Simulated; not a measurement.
# Acetone (C₃H₆O): one molecule under many settings

How do the results and run time of acetone (C₃H₆O) respond when the settings are drawn wide?

Method: the settings change from run to run; program: unnamed code, Gaussian basis.

### 1 The molecule

An earlier PBE0-D4 in a triple-zeta def2 set relaxation fixed the geometry.

10 atoms, charge 0, spin multiplicity 1.

Atoms are counted from 1 here; the program's logs count them from 0.

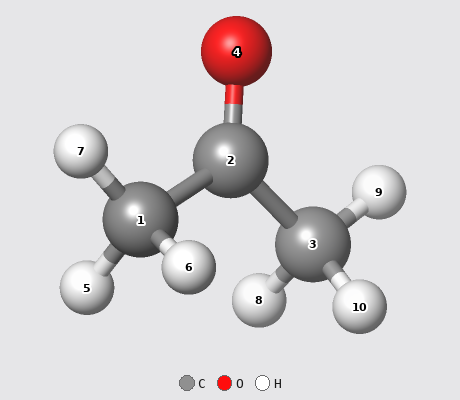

The structure; carbon grey, oxygen red, hydrogen white; atoms are numbered from 1 in the order of the file.

### 2 B97M-V/def2-SVP

Set apart from the defaults: unrestricted orbitals, density fitting with def2-universal-jkfit, a grid of angular degree 23.

Contents of in.yaml:

```yaml
crystal:
  periodic: [false, false, false]
  atoms:
    - {symbol: C, position_ang: [-0.763494, 0.843730, -0.605477]}
    - {symbol: C, position_ang: [0.498045, 0.046709, -0.400593]}
    - {symbol: C, position_ang: [0.525133, -0.866202, 0.797142]}
    - {symbol: O, position_ang: [1.435022, 0.134763, -1.154115]}
    - {symbol: H, position_ang: [-1.637345, 0.186549, -0.611308]}
    - {symbol: H, position_ang: [-0.898528, 1.540773, 0.227049]}
    - {symbol: H, position_ang: [-0.707841, 1.399416, -1.539552]}
    - {symbol: H, position_ang: [-0.233860, -1.646081, 0.683632]}
    - {symbol: H, position_ang: [1.506749, -1.325622, 0.895784]}
    - {symbol: H, position_ang: [0.276109, -0.314035, 1.707448]}
basis:
  gaussian: {orbitals: def2-SVP, fitting: {mean_field: def2-universal-jkfit}, final_grid: {core_spheres: 8, valence_spheres: 7, degree: 23}}
magnetization: {spin_polarized: true, initial_magnetization: 0}
hamiltonian: {xc: {name: B97M-V}}
output: {forces: true}
```

Started as:

```
> dft run in.yaml --threads 2 --pin off --events-out ev --progress --plain --max-ram 32768MiB --backend cuda --devices 0, --max-vram 18GiB
```

Log, shortened:

```text
Functional definition: B97M-V
  name "B97M-V"
  cite "Mardirossian & Head-Gordon, J. Chem. Phys. 142, 074111 (2015) doi:10.1063/1.4907719"
  cite "Becke, J. Chem. Phys. 107, 8554 (1997) doi:10.1063/1.475007"
  cite "Vydrov & Van Voorhis, J. Chem. Phys. 133, 244103 (2010) doi:10.1063/1.3521275"
  # Of w^i u^j: cxij and so on, Table III.
[...]
  gx(w, u) = cx00 + cx01*u + cx02*u^2 + (cx10 + cx11*u)*w
  gss(w, u) = css00 + css02*u^2 + css10*w + (css32*w^3 + css42*w^4)*u^2
  gos(w, u) = cos00 + cos01*u + cos03*u^3 + cos10*w + cos32*w^3*u^2
[...]
      + integral(e_c_pw_mod_opposite_spin*gos(b97_w_opposite, b97_u_opposite)) + vv10(b, c)
410 factors; integrals over basis functions are off by at most 2.4e-1 eV
[...]
mean field -5251.28465669 eV, -192.9811516849 hartree, gradient 2.1e-5 eV, S^2 0.000000; 0 other end points of the search recorded, 0 dependent functions left out
[...]
reference -5251.28471028 eV, -192.9811536540 hartree; 16, 16 occupied and 70, 70 virtual orbitals, 410 factors
Total energy: -5251.28471028 eV, -192.9811536540 hartree
Atom 0 at    -0.763494     0.843730    -0.605477 Å, force     0.136647    -0.126443     0.068428 eV/Å
Atom 1 at     0.498045     0.046709    -0.400593 Å, force    -0.044081    -0.004329     0.035667 eV/Å
Atom 2 at     0.525133    -0.866202     0.797142 Å, force    -0.052672     0.135018    -0.137411 eV/Å
Atom 3 at     1.435022     0.134763    -1.154115 Å, force     0.115929     0.010927    -0.093234 eV/Å
Atom 4 at    -1.637345     0.186549    -0.611308 Å, force    -0.128940    -0.050645    -0.012838 eV/Å
Atom 5 at    -0.898528     1.540773     0.227049 Å, force    -0.048578     0.070773     0.093576 eV/Å
Atom 6 at    -0.707841     1.399416    -1.539552 Å, force     0.010813     0.073464    -0.116465 eV/Å
Atom 7 at    -0.233860    -1.646081     0.683632 Å, force    -0.093243    -0.084350     0.020709 eV/Å
Atom 8 at     1.506749    -1.325622     0.895784 Å, force     0.123815    -0.060969     0.008648 eV/Å
Atom 9 at     0.276109    -0.314035     1.707448 Å, force    -0.019690     0.036553     0.132921 eV/Å
Dipole moment:    -0.455751    -0.042730     0.366591 e Å
```

It took 3.8 s on 1 × H100 (card shared with other runs) with 2 threads, shared host; peak host memory 0.75 GiB.

Largest force 0.200 eV/Å, dipole 2.82 D, ⟨S²⟩ 0.000.

### 3 LC-wPBE/aug-cc-pVDZ

This run has density fitting with cc-pVTZ-jkfit.

Changes to in.yaml since step 2:

```diff
@@ -14,5 +14,4 @@
 basis:
-  gaussian: {orbitals: def2-SVP, fitting: {mean_field: def2-universal-jkfit}, final_grid: {core_spheres: 8, valence_spheres: 7, degree: 23}}
-magnetization: {spin_polarized: true, initial_magnetization: 0}
-hamiltonian: {xc: {name: B97M-V}}
+  gaussian: {orbitals: aug-cc-pVDZ, fitting: {mean_field: cc-pVTZ-jkfit}}
+hamiltonian: {xc: {name: LC-wPBE}}
 output: {forces: true}
```

Same command.

Log, shortened:

```text
Functional definition: LC-wPBE
  name "LC-wPBE"
  cite "Vydrov & Scuseria, J. Chem. Phys. 125, 234109 (2006) doi:10.1063/1.2409292"
  cite "Heyd & Scuseria, J. Chem. Phys. 120, 7274 (2004) doi:10.1063/1.1668634"
  cite "Ernzerhof & Perdew, J. Chem. Phys. 109, 3313 (1998) doi:10.1063/1.476928"
  cite "Perdew, Burke & Ernzerhof, Phys. Rev. Lett. 77, 3865 (1996) doi:10.1103/PhysRevLett.77.3865"
  parent pbe
[...]
496 factors; integrals over basis functions are off by at most 1.7e-1 eV
496 factors; integrals over basis functions are off by at most 4.5e-3 eV
[...]
mean field -5253.37044432 eV, -193.0578029665 hartree, gradient 5.1e-5 eV, S^2 0.000000; 0 other end points of the search recorded, 0 dependent functions left out
[...]
reference -5253.37044433 eV, -193.0578029668 hartree; 16, 16 occupied and 130, 130 virtual orbitals, 496 factors
Total energy: -5253.37044433 eV, -193.0578029668 hartree
Atom 0 at    -0.763494     0.843730    -0.605477 Å, force     0.040684    -0.013765     0.007856 eV/Å
Atom 1 at     0.498045     0.046709    -0.400593 Å, force    -0.435843    -0.041089     0.350740 eV/Å
Atom 2 at     0.525133    -0.866202     0.797142 Å, force    -0.000923     0.018335    -0.040277 eV/Å
Atom 3 at     1.435022     0.134763    -1.154115 Å, force     0.419249     0.039263    -0.337223 eV/Å
Atom 4 at    -1.637345     0.186549    -0.611308 Å, force    -0.092006    -0.103440    -0.008971 eV/Å
Atom 5 at    -0.898528     1.540773     0.227049 Å, force     0.009971     0.082399     0.102974 eV/Å
Atom 6 at    -0.707841     1.399416    -1.539552 Å, force     0.018987     0.077857    -0.141885 eV/Å
Atom 7 at    -0.233860    -1.646081     0.683632 Å, force    -0.088911    -0.090077    -0.039458 eV/Å
Atom 8 at     1.506749    -1.325622     0.895784 Å, force     0.150764    -0.061996     0.005385 eV/Å
Atom 9 at     0.276109    -0.314035     1.707448 Å, force    -0.021971     0.092513     0.100858 eV/Å
Dipole moment:    -0.507771    -0.047658     0.408403 e Å
```

Wall time 4.4 s (1 × H100 (card shared with other runs) with 2 threads, shared host); peak host memory 0.79 GiB.

Largest force 0.561 eV/Å, dipole 3.14 D.

### 4 wPBEh/cc-pVTZ

Changes to in.yaml since step 3:

```diff
@@ -14,4 +14,3 @@
 basis:
-  gaussian: {orbitals: aug-cc-pVDZ, fitting: {mean_field: cc-pVTZ-jkfit}}
-hamiltonian: {xc: {name: LC-wPBE}}
-output: {forces: true}
+  gaussian: {orbitals: cc-pVTZ}
+hamiltonian: {xc: {name: wPBEh}}
```

The command is unchanged.

Log, shortened:

```text
Functional definition: wPBEh
  name "wPBEh"
  cite "Heyd, Scuseria & Ernzerhof, J. Chem. Phys. 118, 8207 (2003) doi:10.1063/1.1564060"
  cite "Krukau, Vydrov, Izmaylov & Scuseria, J. Chem. Phys. 125, 224106 (2006) doi:10.1063/1.2404663"
  cite "Heyd & Scuseria, J. Chem. Phys. 120, 7274 (2004) doi:10.1063/1.1668634"
  cite "Ernzerhof & Perdew, J. Chem. Phys. 109, 3313 (1998) doi:10.1063/1.476928"
  cite "Perdew, Burke & Ernzerhof, Phys. Rev. Lett. 77, 3865 (1996) doi:10.1103/PhysRevLett.77.3865"
  parent pbe
[...]
1046 factors; their error is unknown
99 factors; integrals over basis functions are off by at most 4.4e-7 eV
[...]
mean field -5252.21370178 eV, -193.0152934620 hartree, gradient 1.5e-5 eV, S^2 0.000000; 0 other end points of the search recorded, 0 dependent functions left out
reference -5252.21373515 eV, -193.0152946883 hartree; 16, 16 occupied and 188, 188 virtual orbitals, 1046 factors
Total energy: -5252.21373515 eV, -193.0152946883 hartree
```

Wall time 4.1 s (1 × H100 (card shared with other runs) with 2 threads, shared host); peak host memory 0.8 GiB.

### 5 r2SCAN/cc-pVDZ

Options: charge -1, multiplicity 2, finite nuclei, the search for lower states set to full.

Changes to in.yaml since step 4:

```diff
@@ -14,3 +14,6 @@
 basis:
-  gaussian: {orbitals: cc-pVTZ}
-hamiltonian: {xc: {name: wPBEh}}
+  gaussian: {orbitals: cc-pVDZ, nuclear_model: gaussian}
+total_charge: -1
+magnetization: {spin_polarized: true, initial_magnetization: 1}
+hamiltonian: {xc: {name: r2SCAN}}
+scf: {lower_state_search: full}
```

Same command.

Log, shortened:

```text
Functional definition: r2SCAN
  name "r2SCAN"
  cite "Furness, Kaplan, Ning, Perdew & Sun, J. Phys. Chem. Lett. 11, 8208 (2020) doi:10.1021/acs.jpclett.0c02405"
  cite "Furness, Kaplan, Ning, Perdew & Sun, J. Phys. Chem. Lett. 11, 9248 (2020) doi:10.1021/acs.jpclett.0c03077"
  parent r2scan
[...]
1023 factors; their error is unknown
[...]
mean field -5250.97605842 eV, -192.9698109076 hartree, gradient 1.6e-5 eV, S^2 0.754848; 11 other end points of the search recorded, 0 dependent functions left out
reference -5250.97606851 eV, -192.9698112782 hartree; 17, 16 occupied and 69, 70 virtual orbitals, 1023 factors
Total energy: -5250.97606851 eV, -192.9698112782 hartree
```

Run time: 9 s. Hardware: 1 × H100 (card shared with other runs) with 2 threads, shared host; peak host memory 0.81 GiB.

⟨S²⟩ 0.755.

### 6 SVWN5/def2-SVPD

Options: density fitting with def2-universal-jkfit, the search for lower states set to full.

Changes to in.yaml since step 5:

```diff
@@ -14,6 +14,5 @@
 basis:
-  gaussian: {orbitals: cc-pVDZ, nuclear_model: gaussian}
-total_charge: -1
-magnetization: {spin_polarized: true, initial_magnetization: 1}
-hamiltonian: {xc: {name: r2SCAN}}
+  gaussian: {orbitals: def2-SVPD, fitting: {mean_field: def2-universal-jkfit}}
+hamiltonian: {xc: {name: SVWN5}}
 scf: {lower_state_search: full}
+output: {forces: true}
```

The command is unchanged.

Log, shortened:

```text
Functional definition: SVWN5
  name "SVWN5"
  cite "Dirac, Proc. Camb. Phil. Soc. 26, 376 (1930) doi:10.1017/S0305004100016108"
  cite "Slater, Phys. Rev. 81, 385 (1951) doi:10.1103/PhysRev.81.385"
  cite "Vosko, Wilk & Nusair, Can. J. Phys. 58, 1200 (1980) doi:10.1139/p80-159"
[...]
410 factors; integrals over basis functions are off by at most 2.4e-1 eV
[...]
mean field -5207.64756557 eV, -191.3775181645 hartree, gradient 1.6e-5 eV, S^2 0.000000; 0 other end points of the search recorded, 0 dependent functions left out
[...]
reference -5207.64760561 eV, -191.3775196359 hartree; 16, 16 occupied and 115, 115 virtual orbitals, 410 factors
Total energy: -5207.64760561 eV, -191.3775196359 hartree
Atom 0 at    -0.763494     0.843730    -0.605477 Å, force     0.604675    -0.390440     0.070953 eV/Å
Atom 1 at     0.498045     0.046709    -0.400593 Å, force    -0.695847    -0.065388     0.559933 eV/Å
Atom 2 at     0.525133    -0.866202     0.797142 Å, force     0.012344     0.448664    -0.567954 eV/Å
Atom 3 at     1.435022     0.134763    -1.154115 Å, force     0.576775     0.054046    -0.463923 eV/Å
Atom 4 at    -1.637345     0.186549    -0.611308 Å, force    -0.447212    -0.336198     0.031929 eV/Å
Atom 5 at    -0.898528     1.540773     0.227049 Å, force    -0.078795     0.334095     0.439024 eV/Å
Atom 6 at    -0.707841     1.399416    -1.539552 Å, force     0.063068     0.287603    -0.500657 eV/Å
Atom 7 at    -0.233860    -1.646081     0.683632 Å, force    -0.405766    -0.379305    -0.049249 eV/Å
Atom 8 at     1.506749    -1.325622     0.895784 Å, force     0.532116    -0.232161     0.021609 eV/Å
Atom 9 at     0.276109    -0.314035     1.707448 Å, force    -0.161358     0.279085     0.458334 eV/Å
Dipole moment:    -0.504730    -0.047359     0.405968 e Å
```

It took 5.5 s on 1 × H100 (card shared with other runs) with 2 threads, shared host; peak host memory 0.75 GiB.

Largest force 0.896 eV/Å, dipole 3.12 D.

(Continued in part 2 of 2.)

Hardware used for the timed runs behind this: one NVIDIA H100 GPU, with 2 threads (processor not recorded). Some GPUs were shared with other jobs. The program was a development build.
